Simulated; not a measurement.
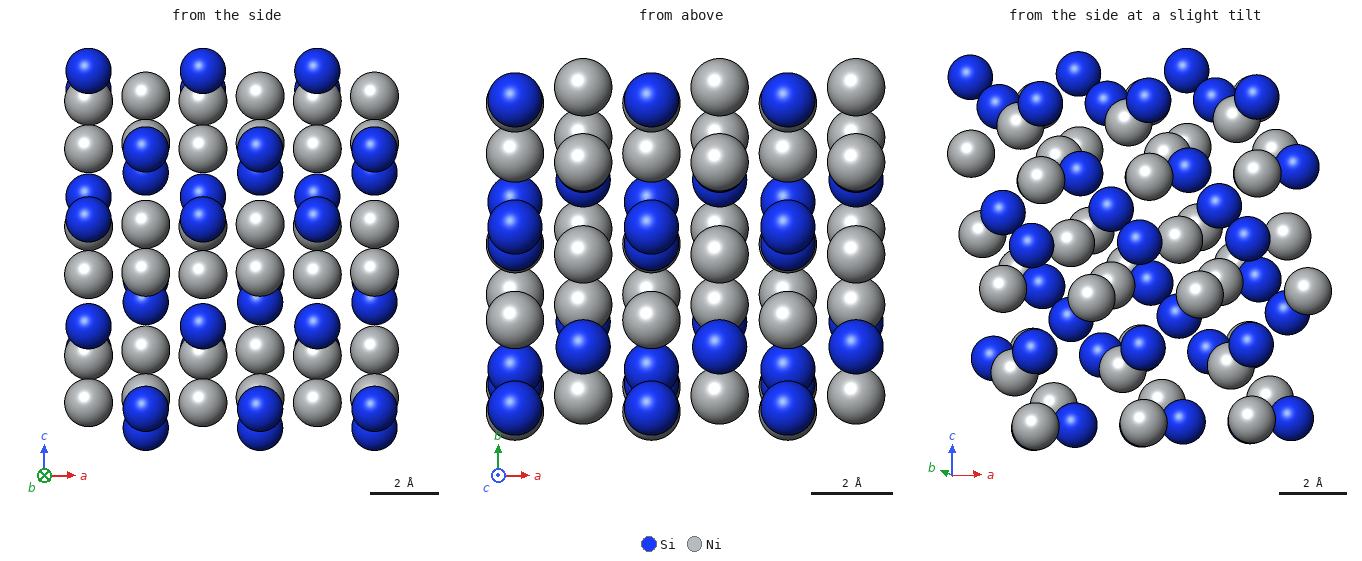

A spheres-only picture of a periodic slab, seen from the side, from above and from the side at a slight tilt. The surface normal points up in side views; the vacuum is left out. 3×1 cells are drawn in the plane, with atoms at the edges repeated.

The cell holds 12 Si, 12 Ni. The slab was cut from bulk SiNi (Pnma).

Q: Which elements lie outermost on each side?

A: The top face ends in Si, the bottom face in Si. The two faces are alike.

Q: How thick is it?

A: About 11 Å from the lowest to the highest atom.

Q: Which lattice plane is parallel to the surface?

A: (1 0 1).

Computational set-up: unnamed code, DFT PBE, scalar-relativistic, plane waves, PAW, an energy cutoff of 420 eV, the zone sampled with 10×5×1 points, Gaussian smearing of 0.1 eV, no spin polarisation (a spin-restricted run, not always the ground state).

Q: How large is the work function at the top and at the bottom?

A: 4.99 eV on both faces.

It goes back to a structure based on an entry of the Materials Project, from which, or from its relaxed cell, a slab was cut. The atoms were relaxed in a fixed cell with the program, DFT PBE, scalar-relativistic, plane waves, PAW.

Time and hardware: the PBE relaxation behind this (24 atoms in its input) took 8.1 min of wall time on 4 threads of Arm Neoverse V2, with a peak memory of 2.9 GiB. Command: `dft run input.yaml --threads 4 --pin off --max-ram 8192MiB --backend cpu --events-out ev --progress --plain --runs-dir out`. The host was shared, so the time is rough. The program was a development build.
